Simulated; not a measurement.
Single-point calculation of P

P (R-3m, 8 atoms in the cell), computed with DFT PBE+D3(BJ), scalar-relativistic, plane waves, PAW, no spin polarisation.

The structure derives from a Materials Project entry. It belongs to a series of runs on one base structure; here: the relaxed cell repeated 4 times. Figures and captions count atoms from 1; the log counts them from 0 in places.

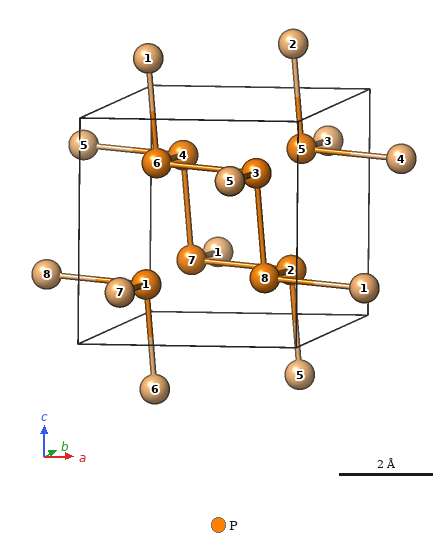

The structure as given in the input (ball-and-stick view of the cell of the calculation, seen slightly off an axis; neighbours outside the cell are drawn fainter; atoms are numbered from 1 in the order of the input). Near neighbours in the crystal (not all of them lie inside the picture): P has 3 P at 2.30 Å.

Input file:
```yaml
crystal:
  lattice:
    - [-3.4277015627, -1.9789844199, 2.9189069803]
    - [3.4277015627, -1.9789844199, 2.9189069803]
    - [0.0, 3.9579688398, 2.9189069803]
  atoms:
    - { symbol: P, position: [0.2336660455, 0.2336660455, 0.2336660455] }
    - { symbol: P, position: [0.7336660455, 0.7336660455, 0.2336660455] }
    - { symbol: P, position: [0.7336660455, 0.2336660455, 0.7336660455] }
    - { symbol: P, position: [0.2336660455, 0.7336660455, 0.7336660455] }
    - { symbol: P, position: [0.7663339545, 0.7663339545, 0.7663339545] }
    - { symbol: P, position: [0.2663339545, 0.2663339545, 0.7663339545] }
    - { symbol: P, position: [0.2663339545, 0.7663339545, 0.2663339545] }
    - { symbol: P, position: [0.7663339545, 0.2663339545, 0.2663339545] }
basis:
  ecutwfc: 420
kpoints:
  mp_grid: { grid: [12, 12, 12] }
hamiltonian:
  xc: pbe
  dispersion: d3bj
scf:
  occupations: { method: gaussian, width: 0.15 }
output:
  forces: true
  stress: true
  eigenvalues: true
```

Hardware: 1 thread of Arm Neoverse V1, 24 GiB of memory available, shared host.

Launched with:
```bash
dft run input.yaml --threads 1 --pin off --max-ram 2560MiB --backend cpu --events-out ev --progress --plain --runs-dir out
```

What the program printed:
```
Engine: dft, aarch64-unknown-linux-gnu
Pseudopotentials: kind: paw
Pseudopotential: P, paw, valence charge 5, recommended cutoff 420 eV (normal), P.paw
Functional definition: PBE
  parameter kappa = 0.804
  parameter beta = 0.06672455060314922
  exchange = pbe_x(kappa = kappa, mu = beta*pi^2/3)
  correlation = pbe_c(beta = beta)
Crystal: 8 atoms, lattice volume = 118.800 Å³
Basis set: ecut = 420 eV, 2337 PW (Γ), exchange–correlation on 72×72×72 points (8 copies of the dense FFT grid, shifted against one another)
Bands: 28, of which v1, the nominal top of the filled ones, is band 20 counted from 1 (19 counted from 0)
Symmetry: 48 space group operations
Space group: R-3m (ITA 166), of the structure as read, at distance tolerance 4.9e-5 Å
k-points: 189 of 1728
Non-local potential: P, projectors of the file, l = 0: 2, l = 1: 2, l = 2: 2
PAW form: soft (Blöchl's): semilocal exchange-correlation on the pseudo side does not see the compensation charge
PAW one-centre angular grid: P, 110 points (default); XC on 64 Gauss nodes
Initial density: superposition of atomic densities (neutral atoms: chi_scale 0, normalization atom), corrected by the library's trained network
Initial wavefunctions: pseudopotential atomic-orbital guess
Functional: x = pbe(κ = 0.804, μ = 0.2195149727645171), c = pbe(β = 0.06672455060314922)
SCF iter   1: F=—  HF=-6048.723476 eV  |F-HF|=—  |Δ(HF+E_count)|=         —  Δρ=3.21e-3  dr2=1.09e-2  ethr=1.77e-3  ⟨swp⟩=9.4  Hψ=33565  notcnv=0
preconditioner: auto → Kerker (q_TF=auto, 2.276 Å⁻¹)  [metal: Δε(μ)=0.050 eV  Ē_g=9.426 eV  σ=0.150 eV  W_gap=0.18  n_scr=26 (ndim 8)  ℏωp=21.5 eV  f_vac=0.000  D(μ)=1.53/eV (n_scr^D=6)]
SCF iter   2: F=—  HF=-6048.721986 eV  |F-HF|=—  |Δ(HF+E_count)|=   1.49e-3  Δρ=1.83e-3  dr2=3.62e-3  ethr=2.73e-5  ⟨swp⟩=2.1  Hψ=8789  notcnv=0  defer=7
SCF iter   3: F=—  HF=-6048.721714 eV  |F-HF|=—  |Δ(HF+E_count)|=   2.72e-4  Δρ=3.13e-4  dr2=1.40e-4  ethr=9.06e-6  ⟨swp⟩=2.5  Hψ=8719  notcnv=0  defer=7
SCF iter   4: F=—  HF=-6048.721744 eV  |F-HF|=—  |Δ(HF+E_count)|=   3.04e-5  Δρ=8.35e-5  dr2=5.21e-6  ethr=3.50e-7  ⟨swp⟩=2.7  Hψ=8885  notcnv=0  defer=7
SCF iter   5: F=—  HF=-6048.721779 eV  |F-HF|=—  |Δ(HF+E_count)|=   3.50e-5  Δρ=1.11e-5  dr2=1.36e-7  ethr=1.30e-8  ⟨swp⟩=2.0  Hψ=8693  notcnv=0  defer=7
SCF iter   6: F=-6048.721780 eV  HF=-6048.721780 eV  |F-HF|=1.47e-9  |Δ(HF+E_count)|=   6.52e-8  Δρ=2.21e-6  dr2=6.92e-9  ethr=2.50e-10  ⟨swp⟩=9.8  Hψ=25786  notcnv=0
SCF 1 converged in 6 iterations: F = -6048.721780 eV  dr2 = 6.92e-9
  greatest PAW one-centre occupation: 0.806 electrons in one spin orbital (limit 2), on the P atom at site 7 (counted from 0), in its partial waves of l = 0
SCF converged after 6 iterations
Free energy (F): -6048.721780 eV
Harris-Foulkes:  -6048.721780 eV  (|F-HF|=1.47e-9)
Internal energy: -6048.704519 eV  (E = F + TS)
E sigma→0 (E₀):  -6048.713149 eV
Entropy (-TS):   -0.017261 eV (-2.158 meV/atom)
Fermi energy:    11.214858 eV
--- Per-component energies (eV) ---
  E_band       = 159.225354
  E_kinetic    = 573.688415
  E_local      = -235.240435  (includes V_loc(G=0)·N_el)
  E_nonlocal   = 268.626088
  E_hartree    = 53.088867
  E_xc         = -497.522046
  E_vxc        = -494.230248  (∫ρ·V_xc dr)
  E_paw        = -4554.109964  (= ΣΔE_a)
  E_vpaw       = -59.796461  (= ΣTr[D̂ρ^β])
  E_aug_tail   = 0.000027  (compensation charges beyond the density's cutoff)
  E_ewald      = -1653.426680
  E_disp       = -3.808790  (pairwise vdW)
  E_smearing   = -0.017261  (= −TS)
  E_closure    = -0.000000  (closes the sum)
  Σ components = -6048.721780   (vs F -6048.721780, Δ=0.00e0)
--- Forces (eV/Å), atoms counted from 1 ---
  atom   1  P     -0.00000000     0.00000000     0.02141911
  atom   2  P      0.00000000     0.00000000     0.02141911
  atom   3  P      0.00000000     0.00000000     0.02141911
  atom   4  P      0.00000000     0.00000000     0.02141911
  atom   5  P      0.00000000    -0.00000000    -0.02141911
  atom   6  P      0.00000000    -0.00000000    -0.02141911
  atom   7  P      0.00000000    -0.00000000    -0.02141911
  atom   8  P      0.00000000    -0.00000000    -0.02141911
  max |Σ_I F_I| component: 3.33e-16 eV/Å
--- Stress (GPa, compression-positive) ---
       -0.051304       0.000000      -0.000000
        0.000000      -0.051304      -0.000000
       -0.000000      -0.000000      -0.280635
  P = ⅓ Tr σ = -0.1277 GPa (-1.277 kbar)
--- Band table (eV; the first three rows and the last of 189) ---
  k-point 0: bands = ["-5.7043", "-1.5578", "-1.5578", "-1.5578", "1.4686", "1.4686", "1.4686", "3.9724", "3.9724", "3.9724", "5.5744", "5.5744", "5.5744", "5.6139", "5.6139", "5.6139", "8.4430", "8.4647", "8.4647", "8.8489", "11.4163", "11.4163", "11.4163", "13.4761", "14.5368", "14.5368", "16.6704", "16.6704"]
  k-point 1: bands = ["-5.6659", "-1.7592", "-1.5246", "-1.5246", "1.4508", "1.4508", "1.6960", "3.7118", "3.7118", "4.0437", "5.4774", "5.4774", "5.6068", "5.6625", "5.9796", "5.9796", "7.7968", "8.3414", "8.3778", "9.5498", "11.4514", "11.6065", "11.6065", "13.5252", "14.3382", "14.6429", "16.1867", "16.7318"]
  k-point 2: bands = ["-5.5511", "-2.2302", "-1.4268", "-1.4268", "1.3712", "1.3712", "2.2285", "3.3036", "3.3036", "4.2664", "5.1754", "5.1754", "5.7036", "5.8147", "6.7805", "6.7805", "7.0287", "8.0453", "8.1409", "10.4147", "11.5561", "12.1336", "12.1336", "13.4218", "13.7920", "14.9264", "15.8344", "16.6977"]
  k-point 188: bands = ["-2.8715", "-1.9115", "-1.9115", "-1.9115", "-1.1006", "-1.1006", "-1.1006", "-0.3649", "7.9692", "7.9692", "7.9692", "8.4660", "8.4660", "8.4660", "8.6362", "8.6362", "10.3023", "10.3023", "10.3023", "10.5557", "10.5557", "11.0616", "11.0616", "11.0616", "11.6556", "11.6556", "11.6556", "11.6595"]
```

Results in brief:

| quantity | value |
| --- | --- |
| outcome | converged |
| space group (tolerance 0.01 Å) | R-3m (166) |
| electrons treated | 40 |
| free energy | −6048.7218 eV |
| Fermi energy | 11.215 eV |
| gap on the k-point mesh | none (metallic) |
| pressure | −0.13 GPa |
| largest force (length of the vector) | 0.021 eV/Å |
| wall time | 38 s |
| peak memory | 0.66 GiB |
